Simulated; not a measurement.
## Single-point calculation of V$_{6}$CoIr

The run: single-point calculation of V$_{6}$CoIr (Pmm2, 8 atoms in the cell). Method and program: DFT PBE, scalar-relativistic, plane waves, PAW, no spin polarisation.

The structure derives from a Materials Project entry. Figures and captions count atoms from 1; the log counts them from 0 in places.

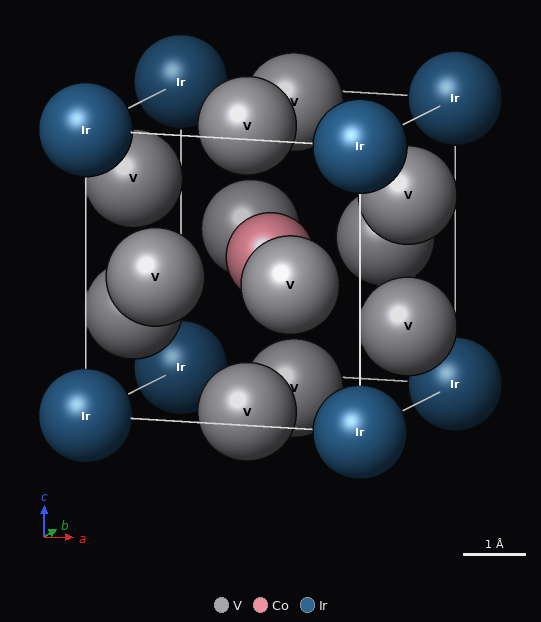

Figure 1. The input geometry (spheres-only view of the cell of the calculation, set on other vectors, seen slightly off an axis). An atom can appear more than once, as a periodic image.

## Input
```yaml
crystal:
  lattice:
    - [4.69889463, 0.0, 0.0]
    - [0.0, 4.69889463, 0.0]
    - [0.0, 0.0, 4.69889463]
  atoms:
    - { symbol: V, position: [0.0, 0.5, 0.74568444] }
    - { symbol: V, position: [0.5, 0.25431556, 0.0] }
    - { symbol: V, position: [0.74568444, 0.0, 0.5] }
    - { symbol: V, position: [0.0, 0.5, 0.25431556] }
    - { symbol: V, position: [0.5, 0.74568444, 0.0] }
    - { symbol: V, position: [0.2862379613, 0.0, 0.5] }
    - { symbol: Co, position: [0.5, 0.5, 0.5] }
    - { symbol: Ir, position: [0.0, 0.0, 0.0] }
basis:
  ecutwfc: 420
  fft_grid_basis: typed
kpoints:
  mp_grid: { grid: [8, 8, 8] }
hamiltonian:
  xc: pbe
  pseudopotentials: { kind: paw }
scf:
  occupations: { method: gaussian, width: 0.05 }
output:
  forces: true
  stress: true
  eigenvalues: true
  bader: true
  write_density: true
  volumetric_format: npy
```

Hardware: 2 threads of Arm Neoverse N1, 98 GiB of memory available, shared host.

Launch command:
```bash
dft run input.yaml --threads 2 --pin off --max-ram 4096MiB --backend cpu --events-out ev --progress --plain --runs-dir out
```

## The program's output
```
Engine: dft, aarch64-unknown-linux-gnu
Pseudopotentials: kind: paw
Pseudopotential: V, paw, valence charge 13, recommended cutoff 420 eV (normal), V.paw
Pseudopotential: Co, paw, valence charge 17, recommended cutoff 420 eV (normal), Co.paw
Pseudopotential: Ir, paw, valence charge 17, recommended cutoff 420 eV (normal), Ir.paw
Functional definition: PBE
  parameter kappa = 0.804
  parameter beta = 0.06672455060314922
  exchange = pbe_x(kappa = kappa, mu = beta*pi^2/3)
  correlation = pbe_c(beta = beta)
Crystal: 8 atoms, lattice volume = 103.750 Å³
Basis set: ecut = 420 eV, 2007 PW (Γ), exchange–correlation on 64×64×64 points (8 copies of the dense FFT grid, shifted against one another)
Bands: 68, of which v1, the nominal top of the filled ones, is band 56 counted from 1 (55 counted from 0)
Symmetry: 4 space group operations
Space group: Pmm2 (ITA 25), of the structure as read, at distance tolerance 4.7e-5 Å
k-points: 125 of 512 (time reversal used)
Non-local potential: V, projectors of the file, l = 0: 3, l = 1: 2, l = 2: 3, l = 3: 1
Non-local potential: Co, projectors of the file, l = 0: 3, l = 1: 2, l = 2: 3, l = 3: 1
Non-local potential: Ir, projectors of the file, l = 0: 3, l = 1: 2, l = 2: 2, l = 3: 1
PAW form: soft (Blöchl's): semilocal exchange-correlation on the pseudo side does not see the compensation charge
PAW one-centre angular grid: V, 590 points (default); XC on 64 Gauss nodes
PAW one-centre angular grid: Co, 590 points (default); XC on 64 Gauss nodes
PAW one-centre angular grid: Ir, 590 points (default); XC on 64 Gauss nodes
Initial density: superposition of atomic densities (neutral atoms: chi_scale 0, normalization atom), corrected by the library's trained network
Initial wavefunctions: pseudopotential atomic-orbital guess
Functional: x = pbe(κ = 0.804, μ = 0.2195149727645171), c = pbe(β = 0.06672455060314922)
SCF iter   1: F=—  HF=-34538.518584 eV  |F-HF|=—  |Δ(HF+E_count)|=         —  Δρ=2.05e-2  dr2=4.01e-1  ethr=1.77e-3  ⟨swp⟩=4.2  Hψ=26837  notcnv=0  defer=2
preconditioner: auto → Kerker (q_TF=auto, 2.763 Å⁻¹)  [metal: Δε(μ)=0.007 eV  Ē_g=3.768 eV  σ=0.050 eV  W_gap=0.08  n_scr=32 (ndim 8)  ℏωp=25.3 eV  f_vac=0.000  D(μ)=5.58/eV (n_scr^D=56)]
SCF iter   2: F=—  HF=-34538.505871 eV  |F-HF|=—  |Δ(HF+E_count)|=   1.27e-2  Δρ=8.19e-3  dr2=7.72e-2  ethr=3.58e-4  ⟨swp⟩=2.0  Hψ=10580  notcnv=0  defer=319
SCF iter   3: F=—  HF=-34538.503070 eV  |F-HF|=—  |Δ(HF+E_count)|=   2.80e-3  Δρ=1.39e-3  dr2=3.44e-3  ethr=6.90e-5  ⟨swp⟩=1.1  Hψ=7810  notcnv=0  defer=554
SCF iter   4: F=—  HF=-34538.503031 eV  |F-HF|=—  |Δ(HF+E_count)|=   3.95e-5  Δρ=4.37e-4  dr2=1.34e-4  ethr=3.07e-6  ⟨swp⟩=1.9  Hψ=8482  notcnv=0  defer=554
SCF iter   5: F=—  HF=-34538.503021 eV  |F-HF|=—  |Δ(HF+E_count)|=   9.64e-6  Δρ=1.06e-4  dr2=1.05e-5  ethr=1.19e-7  ⟨swp⟩=2.0  Hψ=14773  notcnv=0  defer=554
SCF iter   6: F=—  HF=-34538.503395 eV  |F-HF|=—  |Δ(HF+E_count)|=   3.74e-4  Δρ=6.16e-5  dr2=4.35e-6  ethr=9.38e-9  ⟨swp⟩=2.0  Hψ=14810  notcnv=0  defer=554
SCF iter   7: F=-34538.503395 eV  HF=-34538.503395 eV  |F-HF|=6.12e-8  |Δ(HF+E_count)|=   1.79e-7  Δρ=1.00e-5  dr2=9.49e-8  ethr=8.93e-11  ⟨swp⟩=8.0  Hψ=37360  notcnv=0
SCF 1 converged in 7 iterations: F = -34538.503395 eV  dr2 = 9.49e-8
  greatest PAW one-centre occupation: 1.000 electrons in one spin orbital (limit 2), on the Co atom at site 6 (counted from 0), in its partial waves of l = 0
SCF converged after 7 iterations
Free energy (F): -34538.503395 eV
Harris-Foulkes:  -34538.503395 eV  (|F-HF|=6.12e-8)
Internal energy: -34538.495959 eV  (E = F + TS)
E sigma→0 (E₀):  -34538.499677 eV
Entropy (-TS):   -0.007435 eV (-0.929 meV/atom)
Fermi energy:    18.571949 eV
--- Per-component energies (eV) ---
  E_band       = -1190.690634
  E_kinetic    = 3100.299979
  E_local      = -9510.545066  (includes V_loc(G=0)·N_el)
  E_nonlocal   = 244.964681
  E_hartree    = 4189.638206
  E_xc         = -1213.906896
  E_vxc        = -1503.290097  (∫ρ·V_xc dr)
  E_paw        = -17411.251842  (= ΣΔE_a)
  E_vpaw       = -1901.407234  (= ΣTr[D̂ρ^β])
  E_aug_tail   = 0.001542  (compensation charges beyond the density's cutoff)
  E_ewald      = -13937.696563
  E_smearing   = -0.007435  (= −TS)
  E_closure    = -0.000000  (closes the sum)
  Σ components = -34538.503395   (vs F -34538.503395, Δ=0.00e0)
--- Forces (eV/Å), atoms counted from 1 ---
  atom   1  V      0.06742028     0.00000000     0.08898469
  atom   2  V      0.05410028    -0.00510717     0.00000000
  atom   3  V      1.34941794     0.00000000     0.00000000
  atom   4  V      0.06742028     0.00000000    -0.08898469
  atom   5  V      0.05410028     0.00510717     0.00000000
  atom   6  V     -2.02343103     0.00000000     0.00000000
  atom   7  Co     0.19535882     0.00000000     0.00000000
  atom   8  Ir     0.23556054     0.00000000     0.00000000
  max |Σ_I F_I| component: 5.26e-5 eV/Å
--- Stress (GPa, compression-positive) ---
        4.271794       0.000000       0.000000
        0.000000       3.957352       0.000000
        0.000000       0.000000       2.533938
  P = ⅓ Tr σ = 3.5877 GPa (35.877 kbar)
--- Band table (eV; the first three rows and the last of 125) ---
  k-point 0: bands = ["-76.5222", "-73.8823", "-45.5654", "-45.4910", "-45.4851", "-45.2759", "-45.2711", "-45.1859", "-39.8145", "-39.7696", "-39.7595", "-30.7744", "-30.7676", "-30.7423", "-20.0018", "-19.9180", "-19.8116", "-19.5423", "-19.5267", "-19.5020", "-19.2549", "-19.2472", "-19.2295", "-19.2283", "-19.2265", "-19.1994", "-19.1661", "-19.1185", "-19.1133", "-18.4902", "-18.4723", "-18.3107", "10.7580", "14.0120", "14.1115", "14.6127", "14.8556", "14.8758", "14.9603", "15.9285", "15.9719", "15.9869", "16.1458", "16.2119", "16.7229", "16.7270", "16.7296", "16.8185", "16.8567", "16.8636", "16.8745", "17.3221", "17.3778", "17.3953", "17.4167", "17.6189", "17.6556", "18.9807", "19.2064", "19.2986", "19.3358", "19.3875", "20.1475", "20.1802", "20.2555", "20.7934", "20.8904", "21.4190"]
  k-point 1: bands = ["-76.5222", "-73.8823", "-45.5609", "-45.4877", "-45.4846", "-45.2800", "-45.2759", "-45.1859", "-39.8146", "-39.7695", "-39.7595", "-30.7746", "-30.7676", "-30.7418", "-19.9999", "-19.9036", "-19.7835", "-19.5268", "-19.5236", "-19.5027", "-19.2728", "-19.2571", "-19.2328", "-19.2191", "-19.2160", "-19.1963", "-19.1688", "-19.1189", "-19.1156", "-18.5272", "-18.4903", "-18.3108", "10.8851", "13.9867", "14.1680", "14.4753", "14.7368", "14.8716", "14.9538", "15.9697", "16.0319", "16.0808", "16.0821", "16.2977", "16.4600", "16.5992", "16.6291", "16.7642", "16.8563", "16.8947", "17.0108", "17.2319", "17.5358", "17.5886", "17.5892", "17.6172", "17.7354", "18.9073", "19.2379", "19.2879", "19.3267", "19.3932", "20.2245", "20.2662", "20.3268", "20.7309", "20.8176", "21.3895"]
  k-point 2: bands = ["-76.5222", "-73.8823", "-45.5494", "-45.4949", "-45.4652", "-45.3049", "-45.2759", "-45.1859", "-39.8146", "-39.7692", "-39.7595", "-30.7751", "-30.7675", "-30.7406", "-19.9962", "-19.8974", "-19.6627", "-19.5175", "-19.5051", "-19.4844", "-19.2837", "-19.2824", "-19.2490", "-19.2247", "-19.2076", "-19.1800", "-19.1686", "-19.1217", "-19.1172", "-18.6817", "-18.4906", "-18.3111", "11.2511", "13.8821", "14.1260", "14.3779", "14.4932", "14.8727", "14.9600", "15.6221", "16.0276", "16.0538", "16.1023", "16.2670", "16.4870", "16.5699", "16.6350", "16.7964", "16.9390", "16.9496", "17.0050", "17.0989", "17.6257", "17.8290", "17.9273", "17.9526", "18.0138", "18.7407", "19.1943", "19.2874", "19.3255", "19.3594", "20.3087", "20.3804", "20.5960", "20.5988", "20.6495", "21.3312"]
  k-point 124: bands = ["-76.5222", "-73.8823", "-45.4621", "-45.4190", "-45.4141", "-45.3779", "-45.3728", "-45.2391", "-39.8135", "-39.7689", "-39.7589", "-30.7709", "-30.7644", "-30.7404", "-19.6540", "-19.4989", "-19.4391", "-19.3734", "-19.3620", "-19.3389", "-19.3215", "-19.3195", "-19.2627", "-19.2319", "-19.2113", "-19.2044", "-19.2013", "-19.1376", "-19.1296", "-19.0692", "-19.0615", "-18.6809", "13.7779", "13.8041", "13.8452", "13.9648", "14.6384", "14.8387", "14.9257", "15.0857", "15.1283", "15.1548", "15.9678", "16.1506", "16.9436", "17.0725", "17.1203", "17.1932", "17.2938", "17.3886", "17.6211", "17.7942", "17.8005", "17.9710", "18.1049", "18.1336", "19.2616", "19.3275", "19.3829", "19.5846", "19.7053", "19.7304", "19.8191", "19.9213", "20.3891", "20.4300", "20.5375", "20.6398"]
--- Bader charges: 8 sites ---
  site symbol  charge [e]  shift [e]
     0      V      0.6057     0.0016
     1      V      0.6105     0.0016
     2      V      0.6093     0.0015
     3      V      0.6057     0.0016
     4      V      0.6106     0.0016
     5      V      0.5653     0.0019
     6     Co     -1.3529     0.0074
     7     Ir     -2.2542     0.0024
  estimated error of the sums over rays = 8.6e-4 e
```

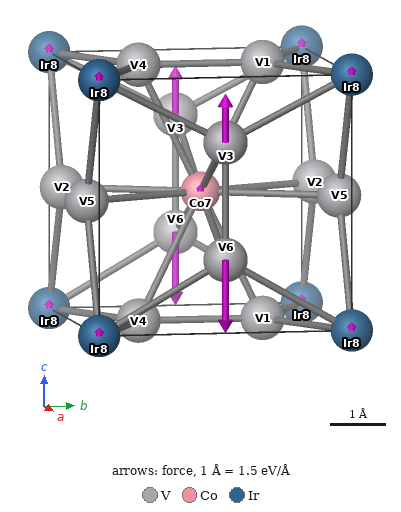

Figure 2. Forces on the atoms as pink arrows (ball-and-stick view of the cell of the calculation, set on other vectors, seen slightly off an axis; atoms are numbered from 1 in the order of the input); the smallest are left out. The largest act on V6 (2.02 eV/Å); V3 (1.35 eV/Å). The geometry is not a stationary point of this energy.

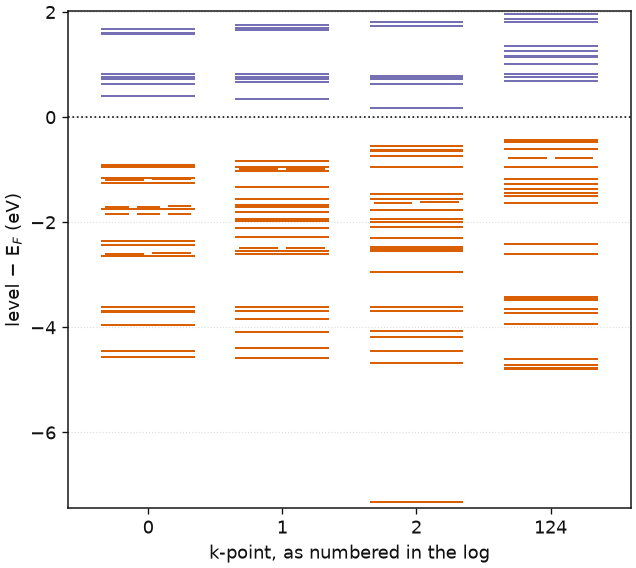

Figure 3. Kohn–Sham levels near the Fermi level (dotted) at the few k-points that the log prints; levels within 0.02 eV of each other stand side by side. The system is metallic on the full mesh.

## Results in brief

```json
{"quantity": "outcome", "value": "converged"}
{"quantity": "space group (tolerance 0.01 Å)", "value": "Pmm2 (25)"}
{"quantity": "electrons treated", "value": "112"}
{"quantity": "free energy", "value": "−34538.5034 eV"}
{"quantity": "Fermi energy", "value": "18.572 eV"}
{"quantity": "gap on the k-point mesh", "value": "none (metallic)"}
{"quantity": "pressure", "value": "3.59 GPa"}
{"quantity": "largest force (length of the vector)", "value": "2.023 eV/Å"}
{"quantity": "wall time", "value": "2.1 min (CPU time 4.1 min)"}
{"quantity": "peak memory", "value": "0.85 GiB"}
```

## Remarks

The run has no spin polarisation, so a magnetic state may lie lower. Spin–orbit coupling is left out, which matters for Ir.
